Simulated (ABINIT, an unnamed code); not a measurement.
# A GW chain in ABINIT: TlCl (Pm-3m)

How does a plane-wave GW calculation on TlCl (Pm-3m) run from the first input to the gap?

Main program and level: ABINIT 10.8.3; PBE and many-body steps on it, plane waves.

The database entry behind the starting cell differs from later determinations by our own check (0.1 to 0.3 % short, probably kX units), so it need not match the best structure at ambient conditions.

**1. The starting structure**

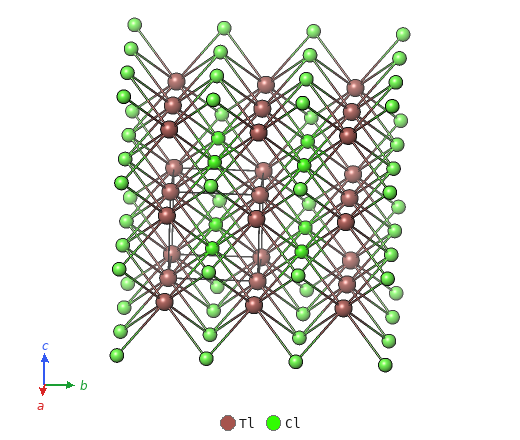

The starting structure, seen slightly off an axis (thallium brown, chlorine green). 2×2×2 cells are drawn. Some periodic images of atoms are drawn too.

The cell and positions come from the Crystallography Open Database and are kept as given unless a step says otherwise. Spin-orbit coupling is left out unless a step names it.

**2. Ground state**

This step: ABINIT 10.8.3; DFT, PBE, plane waves, norm-conserving pseudopotentials.

The ground-state density comes first.

Input file run.abi:

```
acell 3*1.0 Angstrom
rprim 
  3.834000000000 0.000000000000 0.000000000000
  0.000000000000 3.834000000000 0.000000000000
  0.000000000000 0.000000000000 3.834000000000
ntypat 2
znucl 81 17
natom 2
typat 1 2
xred 
  0.000000000000 0.000000000000 0.000000000000
  0.500000000000 0.500000000000 0.500000000000
pp_dirpath "pseudos"
pseudos "Tl.upf, Cl.upf"
ecut 27
ngkpt 6 6 6
nshiftk 1
shiftk 0 0 0
kptopt 1
chksymbreak 0
nband 15
occopt 1
tolvrs 1e-10
nstep 60
prtwf 0
optforces 0
optstress 0
indata_prefix "in"
outdata_prefix "out"
tmpdata_prefix "tmp"
```

On the command line:

```sh
$ OMP_NUM_THREADS=1 mpirun -n 4 abinit run.abi > log
```

Numbers of over 12 decimals in the logs are rounded to 6 here.

Output:

```text
.Version 10.8.3 of ABINIT. v10.8.2 released Aug 2026.

 Symmetries : space group Pm -3 m (#221); Bravais cP (primitive cubic)
================================================================================
 Values of the parameters that define the memory need of the present run
     intxc =       0    ionmov =       0      iscf =       7    lmnmax =       6
     lnmax =       6     mgfft =      36  mpssoang =       3    mqgrid =    3001
     natom =       2  nloc_mem =       1    nspden =       1   nspinor =       1
    nsppol =       1      nsym =      48    n1xccc =    2501    ntypat =       2
    occopt =       1   xclevel =       2
-    mband =          15        mffmem =           1         mkmem =           5
       mpw =        2562          nfft =       46656          nkpt =          20
================================================================================
  Rough estimation (10% accuracy) of disk space for files :
================================================================================

--------------------------------------------------------------------------------
------------- Echo of variables that govern the present computation ------------
--------------------------------------------------------------------------------
 -outvars: echo values of preprocessed input variables --------
            acell      1.8897261259E+00  1.8897261259E+00  1.8897261259E+00 Bohr

      chksymbreak           0
             ecut      2.70000000E+01 Hartree
-          fftalg         312

              ixc     -101130
              kpt      0.00000000E+00  0.00000000E+00  0.00000000E+00
                       1.66666667E-01  0.00000000E+00  0.00000000E+00
                       3.33333333E-01  0.00000000E+00  0.00000000E+00
                       5.00000000E-01  0.00000000E+00  0.00000000E+00
                       1.66666667E-01  1.66666667E-01  0.00000000E+00
                       3.33333333E-01  1.66666667E-01  0.00000000E+00
                       5.00000000E-01  1.66666667E-01  0.00000000E+00
                       3.33333333E-01  3.33333333E-01  0.00000000E+00
                       5.00000000E-01  3.33333333E-01  0.00000000E+00
   [... 9 further rows ...]
                       5.00000000E-01  5.00000000E-01  3.33333333E-01
                       5.00000000E-01  5.00000000E-01  5.00000000E-01
         kptrlatt        6    0    0      0    6    0      0    0    6
          kptrlen      4.34712598E+01
P           mkmem           5
            natom           2
            nband          15
            ngfft          36      36      36
             nkpt          20
            nstep          60
             nsym          48
           ntypat           2
              occ      2.000000  2.000000  2.000000  2.000000  2.000000  2.000000
                       2.000000  2.000000  2.000000  2.000000  0.000000  0.000000
[...]
optforces           0
        optstress           0
            prtwf           0
            rprim      3.8340000000E+00  0.0000000000E+00  0.0000000000E+00
[...]
spgroup         221

           tolvrs      1.00000000E-10

             xred      0.0000000000E+00  0.0000000000E+00  0.0000000000E+00
[...]
znucl       81.00000   17.00000

================================================================================

 chkinp: Checking input parameters for consistency.

================================================================================
== DATASET  1 ==================================================================
-   mpi_nproc: 4, omp_nthreads: 1 (-1 if OMP is not activated)

--- !DatasetInfo
iteration_state: {dtset: 1, }
dimensions: {natom: 2, nkpt: 20, mband: 15, nsppol: 1, nspinor: 1, nspden: 1, mpw: 2562, }
cutoff_energies: {ecut:  27.0, pawecutdg:  -1.0, }
electrons: {nelect:   2.00000000E+01, charge:   0.00000000E+00, occopt:   1.00000000E+00, tsmear:   1.00000000E-02, }

 Real(R)+Recip(G) space primitive vectors, cartesian coordinates (Bohr,Bohr^-1):
 R(1)=  7.2452100  0.0000000  0.0000000  G(1)=  0.1380222  0.0000000  0.0000000
 R(2)=  0.0000000  7.2452100  0.0000000  G(2)=  0.0000000  0.1380222  0.0000000
 R(3)=  0.0000000  0.0000000  7.2452100  G(3)=  0.0000000  0.0000000  0.1380222
 Unit cell volume ucvol=  3.8032330E+02 bohr^3
 Angles (23,13,12)=  9.00000000E+01  9.00000000E+01  9.00000000E+01 degrees

 getcut: wavevector=  0.0000  0.0000  0.0000  ngfft=  36  36  36
         ecut(hartree)=     27.000   => boxcut(ratio)=   2.12424

--- Pseudopotential description ------------------------------------------------
- Tl Generated using ONCVPSP code by D. R. Hamann
- 81.00000  13.00000  171031                  znucl, zion, pspdat
12 -101130 2 -1 2032                          pspcod,pspxc,lmax,lloc,mmax
     nproj     2     2     2
  pspatm : epsatm=   37.39256818
         --- l  ekb(1:nproj) -->
[...]
pspatm: atomic psp has been read  and splines computed

- Cl Generated using ONCVPSP code by D. R. Hamann
- 17.00000   7.00000  171031                  znucl, zion, pspdat
12 -101130 2 -1 1028                          pspcod,pspxc,lmax,lloc,mmax
     nproj     2     2     2
  pspatm : epsatm=    9.12776517
         --- l  ekb(1:nproj) -->
[...]
2   -2.938609   -0.805455
 pspatm: atomic psp has been read  and splines computed

   9.30406667E+02                                ecore*ucvol(ha*bohr**3)
--------------------------------------------------------------------------------

_setup2: Arith. and geom. avg. npw (full set) are    2547.301    2547.275

================================================================================

--- !BeginCycle
iteration_state: {dtset: 1, }
solver: {iscf: 7, nstep: 60, nline: 4, wfoptalg: 0, }
tolerances: {tolvrs: 1.00E-10, }

     iter   Etot(hartree)      deltaE(h)  residm     vres2
 ETOT  1  -77.147393075252    -7.715E+01 2.124E-01 1.159E+02
 ETOT  2  -77.271175162030    -1.238E-01 4.879E-03 1.769E+01
 ETOT  3  -77.277183208962    -6.008E-03 2.112E-03 7.263E-01
 ETOT  4  -77.277247644096    -6.444E-05 1.131E-03 1.691E-02
 ETOT  5  -77.277253500443    -5.856E-06 5.959E-04 7.309E-03
 ETOT  6  -77.277254838543    -1.338E-06 3.937E-04 3.953E-05
 ETOT  7  -77.277254842962    -4.420E-09 3.359E-04 9.978E-07
 ETOT  8  -77.277254843153    -1.901E-10 4.796E-04 1.386E-08
 ETOT  9  -77.277254843158    -5.599E-12 3.869E-04 7.266E-10
 ETOT 10  -77.277254843157     9.948E-13 5.031E-04 1.759E-12

 At SCF step   10       vres2   =  1.76E-12 < tolvrs=  1.00E-10 =>converged.

--- !ResultsGS
iteration_state: {dtset: 1, }
comment   : Summary of ground state results
lattice_vectors:
- [  7.2452100,   0.0000000,   0.0000000, ]
- [  0.0000000,   7.2452100,   0.0000000, ]
- [  0.0000000,   0.0000000,   7.2452100, ]
lattice_lengths: [   7.24521,    7.24521,    7.24521, ]
lattice_angles: [ 90.000,  90.000,  90.000, ] # degrees, (23, 13, 12)
lattice_volume:   3.8032330E+02
convergence: {deltae:  9.948E-13, res2:  1.759E-12, residm:  5.031E-04, diffor:  0.000E+00, }
etotal    :  -7.72772548E+01
entropy   :   0.00000000E+00
fermie    :   7.63143134E-02
cartesian_stress_tensor: null
pressure_GPa: null
xred      :
- [  0.0000E+00,   0.0000E+00,   0.0000E+00, Tl]
- [  5.0000E-01,   5.0000E-01,   5.0000E-01, Cl]
cartesian_forces: null
force_length_stats: {min: null, max: null, mean: null, }

 Integrated electronic density in atomic spheres:
 ------------------------------------------------
 Atom  Sphere_radius  Integrated_density
    1        2.00000          9.37337117
    2        2.00000          5.01334738
================================================================================

 ----iterations are completed or convergence reached----

 Mean square residual over all n,k,spin=   33.753E-07; max=  50.308E-05
 reduced coordinates (array xred) for    2 atoms
       0.000000000000      0.000000000000      0.000000000000
       0.500000000000      0.500000000000      0.500000000000
 rms dE/dt=  0.0000E+00; max dE/dt=  0.0000E+00; dE/dt below (all hartree)
    1       0.000000000000      0.000000000000      0.000000000000
    2       0.000000000000      0.000000000000      0.000000000000

 cartesian coordinates (angstrom) at end:
    1      0.000000     0.000000     0.000000
    2      1.917000     1.917000     1.917000
 length scales=  1.889726125908  1.889726125908  1.889726125908 bohr
              =  1.000000000000  1.000000000000  1.000000000000 angstroms
 prteigrs : about to open file out_EIG
 Fermi (or HOMO) energy (hartree) =   0.07631   Average Vxc (hartree)=  -0.34416
 Eigenvalues (hartree) for nkpt=  20  k points:
 kpt#   1, nband= 15, wtk=  0.00463, kpt=  0.0000  0.0000  0.0000 (reduced coord)
  -0.43003   -0.28865   -0.28865   -0.27962   -0.27962   -0.27962   -0.09122    0.02036
   0.02036    0.02036    0.36306    0.36306    0.36363    0.36363    0.36363
 prteigrs : prtvol=0 or 1, do not print more k-points.

--- !EnergyTerms
iteration_state     : {dtset: 1, }
comment             : Components of total free energy in Hartree
kinetic             :  3.70188753193028E+01
hartree             :  1.38675361769083E+01
xc                  : -2.36671815276821E+01
Ewald energy        : -5.27578359069187E+01
psp_core            :  2.44635729064123E+00
local_psp           : -4.57907170030335E+01
non_local_psp       : -8.39428919237523E+00
total_energy        : -7.72772548431572E+01
total_energy_eV     : -2.10282122956626E+03
band_energy         : -3.72060906813979E+00

== END DATASET(S) ==============================================================
================================================================================

 -outvars: echo values of variables after computation  --------
           etotal     -7.7277254843E+01
            nband          15
             nkpt          20
          spgroup         221
 [... the other variables as echoed above ...]

 Calculation completed.
```

The job ended after 6.8 s (4 MPI ranks of Arm Neoverse V2, shared host; peak memory 0.29 GiB).

This step gave:

```
total energy               : -2102.8212 eV
gap                        : 2.083 eV
k of the valence top       : 0.5, 0, 0
k of the conduction bottom : 0.5, 0, 0
least direct gap           : 2.083 eV
```

The gap is direct, at (0.500, 0.000, 0.000).

**3. Bands along the symmetry lines**

Levels along a band path, at the cheap level, show where the edges lie and whether the meshes to come will hold them.

Input file run.abi:

```
acell 3*1.0 Angstrom
rprim 
  3.834000000000 0.000000000000 0.000000000000
  0.000000000000 3.834000000000 0.000000000000
  0.000000000000 0.000000000000 3.834000000000
ntypat 2
znucl 81 17
natom 2
typat 1 2
xred 
  0.000000000000 0.000000000000 0.000000000000
  0.500000000000 0.500000000000 0.500000000000
pp_dirpath "pseudos"
pseudos "Tl.upf, Cl.upf"
ecut 27
iscf -2
irdden 1
kptopt 0
nkpt 50
kpt 
  0.00000000 0.00000000 0.00000000
  0.00000000 0.06250000 0.00000000
  0.00000000 0.12500000 0.00000000
  0.00000000 0.18750000 0.00000000
  0.00000000 0.25000000 0.00000000
  0.00000000 0.31250000 0.00000000
  0.00000000 0.37500000 0.00000000
  0.00000000 0.43750000 0.00000000
  0.00000000 0.50000000 0.00000000
  0.06250000 0.50000000 0.00000000
  0.12500000 0.50000000 0.00000000
  0.18750000 0.50000000 0.00000000
  0.25000000 0.50000000 0.00000000
  0.31250000 0.50000000 0.00000000
  0.37500000 0.50000000 0.00000000
  0.43750000 0.50000000 0.00000000
  0.50000000 0.50000000 0.00000000
  0.43750000 0.43750000 0.00000000
  0.37500000 0.37500000 0.00000000
  0.31250000 0.31250000 0.00000000
  0.25000000 0.25000000 0.00000000
  0.18750000 0.18750000 0.00000000
  0.12500000 0.12500000 0.00000000
  0.06250000 0.06250000 0.00000000
  0.00000000 0.00000000 0.00000000
  0.06250000 0.06250000 0.06250000
  0.12500000 0.12500000 0.12500000
  0.18750000 0.18750000 0.18750000
  0.25000000 0.25000000 0.25000000
  0.31250000 0.31250000 0.31250000
  0.37500000 0.37500000 0.37500000
  0.43750000 0.43750000 0.43750000
  0.50000000 0.50000000 0.50000000
  0.43750000 0.50000000 0.43750000
  0.37500000 0.50000000 0.37500000
  0.31250000 0.50000000 0.31250000
  0.25000000 0.50000000 0.25000000
  0.18750000 0.50000000 0.18750000
  0.12500000 0.50000000 0.12500000
  0.06250000 0.50000000 0.06250000
  0.00000000 0.50000000 0.00000000
  0.50000000 0.50000000 0.50000000
  0.50000000 0.50000000 0.43750000
  0.50000000 0.50000000 0.37500000
  0.50000000 0.50000000 0.31250000
  0.50000000 0.50000000 0.25000000
  0.50000000 0.50000000 0.18750000
  0.50000000 0.50000000 0.12500000
  0.50000000 0.50000000 0.06250000
  0.50000000 0.50000000 0.00000000
istwfk *1
nband 17
nbdbuf 2
tolwfr 1e-08
nstep 40
prtwf 0
prtvol 0
indata_prefix "in"
outdata_prefix "out"
tmpdata_prefix "tmp"
```

Output:

```text
.Version 10.8.3 of ABINIT. v10.8.2 released Aug 2026.

 Symmetries : space group Pm -3 m (#221); Bravais cP (primitive cubic)
[... echo of the input left out ...]
== DATASET  1 ==================================================================
-   mpi_nproc: 4, omp_nthreads: 1 (-1 if OMP is not activated)

--- !DatasetInfo
iteration_state: {dtset: 1, }
dimensions: {natom: 2, nkpt: 50, mband: 17, nsppol: 1, nspinor: 1, nspden: 1, mpw: 2563, }
cutoff_energies: {ecut:  27.0, pawecutdg:  -1.0, }
electrons: {nelect:   2.00000000E+01, charge:   0.00000000E+00, occopt:   1.00000000E+00, tsmear:   1.00000000E-02, }

 Real(R)+Recip(G) space primitive vectors, cartesian coordinates (Bohr,Bohr^-1):
 R(1)=  7.2452100  0.0000000  0.0000000  G(1)=  0.1380222  0.0000000  0.0000000
 R(2)=  0.0000000  7.2452100  0.0000000  G(2)=  0.0000000  0.1380222  0.0000000
 R(3)=  0.0000000  0.0000000  7.2452100  G(3)=  0.0000000  0.0000000  0.1380222
 Unit cell volume ucvol=  3.8032330E+02 bohr^3
 Angles (23,13,12)=  9.00000000E+01  9.00000000E+01  9.00000000E+01 degrees

 getcut: wavevector=  0.0000  0.0000  0.0000  ngfft=  36  36  36
         ecut(hartree)=     27.000   => boxcut(ratio)=   2.12424

--- Pseudopotential description ------------------------------------------------
- Tl Generated using ONCVPSP code by D. R. Hamann
- 81.00000  13.00000  171031                  znucl, zion, pspdat
12 -101130 2 -1 2032                          pspcod,pspxc,lmax,lloc,mmax
     nproj     2     2     2
  pspatm : epsatm=   37.39256818
         --- l  ekb(1:nproj) -->
             0    6.295440    0.907352
             1    4.391343    0.897014
             2   -2.699491   -0.589612
 pspatm: atomic psp has been read  and splines computed

- Cl Generated using ONCVPSP code by D. R. Hamann
- 17.00000   7.00000  171031                  znucl, zion, pspdat
12 -101130 2 -1 1028                          pspcod,pspxc,lmax,lloc,mmax
     nproj     2     2     2
  pspatm : epsatm=    9.12776517
         --- l  ekb(1:nproj) -->
[...]
pspatm: atomic psp has been read  and splines computed

--------------------------------------------------------------------------------

================================================================================
 prteigrs : about to open file out_EIG
 Non-SCF case, kpt    1 (  0.00000  0.00000  0.00000), residuals and eigenvalues=
  3.56E-09  3.79E-09  8.24E-09  2.68E-09  3.08E-09  6.13E-09  4.80E-09  2.11E-09
  4.46E-09  6.37E-09  4.92E-09  9.24E-09  2.79E-09  7.43E-09  9.59E-09  1.25E-05
  2.33E-07
 -4.3003E-01 -2.8865E-01 -2.8865E-01 -2.7962E-01 -2.7962E-01 -2.7962E-01
 -9.1222E-02  2.0356E-02  2.0356E-02  2.0356E-02  3.6306E-01  3.6306E-01
  3.6363E-01  3.6363E-01  3.6363E-01  5.3611E-01  5.8774E-01
 Non-SCF case, kpt    2 (  0.00000  0.06250  0.00000), residuals and eigenvalues=
[...]
Non-SCF case, kpt    3 (  0.00000  0.12500  0.00000), residuals and eigenvalues=
[...]
2.17E-05
[...]
3.5676E-01  3.6660E-01  4.0679E-01  5.6644E-01  5.8495E-01
[...]
Non-SCF case, kpt   49 (  0.50000  0.50000  0.06250), residuals and eigenvalues=
[...]
3.6830E-01  3.8976E-01  4.9464E-01  4.9464E-01  5.2003E-01
 Non-SCF case, kpt   50 (  0.50000  0.50000  0.00000), residuals and eigenvalues=
[...]
-4.1688E-01 -2.8510E-01 -2.8178E-01 -2.8178E-01 -2.8051E-01 -2.7721E-01
 -4.7388E-02 -3.3374E-02 -3.3374E-02  3.7837E-02  2.5608E-01  2.5608E-01
  3.8522E-01  3.8736E-01  4.9206E-01  4.9206E-01  4.9896E-01

--- !ResultsGS
iteration_state: {dtset: 1, }
comment   : Summary of ground state results
lattice_vectors:
- [  7.2452100,   0.0000000,   0.0000000, ]
- [  0.0000000,   7.2452100,   0.0000000, ]
- [  0.0000000,   0.0000000,   7.2452100, ]
lattice_lengths: [   7.24521,    7.24521,    7.24521, ]
lattice_angles: [ 90.000,  90.000,  90.000, ] # degrees, (23, 13, 12)
lattice_volume:   3.8032330E+02
convergence: {deltae:  0.000E+00, res2:  0.000E+00, residm:  9.943E-09, diffor:  0.000E+00, }
etotal    :  -7.72772548E+01
entropy   :   0.00000000E+00
fermie    :   7.63143134E-02
cartesian_stress_tensor: null
pressure_GPa: null
xred      :
- [  0.0000E+00,   0.0000E+00,   0.0000E+00, Tl]
- [  5.0000E-01,   5.0000E-01,   5.0000E-01, Cl]
cartesian_forces: null
force_length_stats: {min: null, max: null, mean: null, }

 Integrated electronic density in atomic spheres:
 ------------------------------------------------
 Atom  Sphere_radius  Integrated_density
[...]
================================================================================

 ----iterations are completed or convergence reached----

 Mean square residual over all n,k,spin=   58.344E-10; max=  99.432E-10
 reduced coordinates (array xred) for    2 atoms
       0.000000000000      0.000000000000      0.000000000000
       0.500000000000      0.500000000000      0.500000000000

 cartesian coordinates (angstrom) at end:
    1      0.000000     0.000000     0.000000
    2      1.917000     1.917000     1.917000
 length scales=  1.889726125908  1.889726125908  1.889726125908 bohr
              =  1.000000000000  1.000000000000  1.000000000000 angstroms
 prteigrs : about to open file out_EIG
 Eigenvalues (hartree) for nkpt=  50  k points:
 kpt#   1, nband= 17, wtk=  1.00000, kpt=  0.0000  0.0000  0.0000 (reduced coord)
[...]
kpt#   2, nband= 17, wtk=  1.00000, kpt=  0.0000  0.0625  0.0000 (reduced coord)
[...]
kpt#   3, nband= 17, wtk=  1.00000, kpt=  0.0000  0.1250  0.0000 (reduced coord)
[...]
kpt#  49, nband= 17, wtk=  1.00000, kpt=  0.5000  0.5000  0.0625 (reduced coord)
[...]
0.52003
 kpt#  50, nband= 17, wtk=  1.00000, kpt=  0.5000  0.5000  0.0000 (reduced coord)
  -0.41688   -0.28510   -0.28178   -0.28178   -0.28051   -0.27721   -0.04739   -0.03337
  -0.03337    0.03784    0.25608    0.25608    0.38522    0.38736    0.49206    0.49206
   0.49896

== END DATASET(S) ==============================================================
================================================================================

 -outvars: echo values of variables after computation  --------
            nband          17
             nkpt          50
          spgroup         221
 [... the other variables as echoed above ...]

 Calculation completed.
```

Run time: 8.2 s. Hardware: 4 MPI ranks; peak memory 0.29 GiB; 33 s of CPU time.

Numbers from this step:

```
gap                        : 2.083 eV
k of the valence top       : 0, 0.5, 0
k of the conduction bottom : 0, 0.5, 0
least direct gap           : 2.083 eV
```

The gap is 2.083 eV, as in the run before at this level.

Electronic bands along the path, in eV, zero at the top of the highest filled band:

| point | band 7 | band 8 | band 9 | band 10 | band 11 | band 12 | band 13 | band 14 |
| --- | --- | --- | --- | --- | --- | --- | --- | --- |
| Γ | -4.56 | -1.52 | -1.52 | -1.52 | 7.80 | 7.80 | 7.82 | 7.82 |
| X | -5.44 | -1.09 | -1.09 | 0.00 | 2.08 | 6.56 | 6.56 | 8.76 |
| M | -3.37 | -2.98 | -2.98 | -1.05 | 4.89 | 4.89 | 8.41 | 8.46 |
| Γ | -4.56 | -1.52 | -1.52 | -1.52 | 7.80 | 7.80 | 7.82 | 7.82 |
| R | -2.16 | -2.01 | -2.01 | -2.01 | 2.54 | 2.54 | 2.54 | 12.84 |
| X | -5.44 | -1.09 | -1.09 | 0.00 | 2.08 | 6.56 | 6.56 | 8.76 |
| jump to R | -2.16 | -2.01 | -2.01 | -2.01 | 2.54 | 2.54 | 2.54 | 12.84 |
| M | -3.37 | -2.98 | -2.98 | -1.05 | 4.89 | 4.89 | 8.41 | 8.46 |

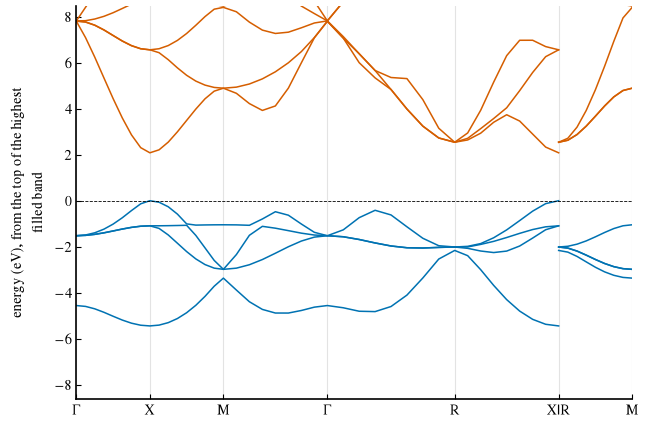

Electronic bands along the path; lines of filled and empty bands in two colours.

(Continued in part 2 of 2.)

[Paths, hosts, dates, memory and timing lines, banners, echoed tables and standing remarks are left out of the program output.]

[Logs are printed without paths, hosts, clocks, repeated set-up lines and the standing remarks that a program may print on its own settings, such as how far it seeks lower states.]

[Runs of the session that timed out or met a known fault of the program may be left out.]

[Hosts, paths, dates, database ids (printed as entryN), source tags and the programs' standing remarks are cut or masked in the printed files.]

[G0W0 gaps are taken among the corrected bands and points alone; a level outside them can change the order at an edge.]

[Where the unnamed code stands beside ABINIT at settings called matched, ABINIT's density can come from a denser mesh and the files from another edition; pairs whose starting gaps differed by over 0.03 eV were left out, so agreement reads better than it is.]
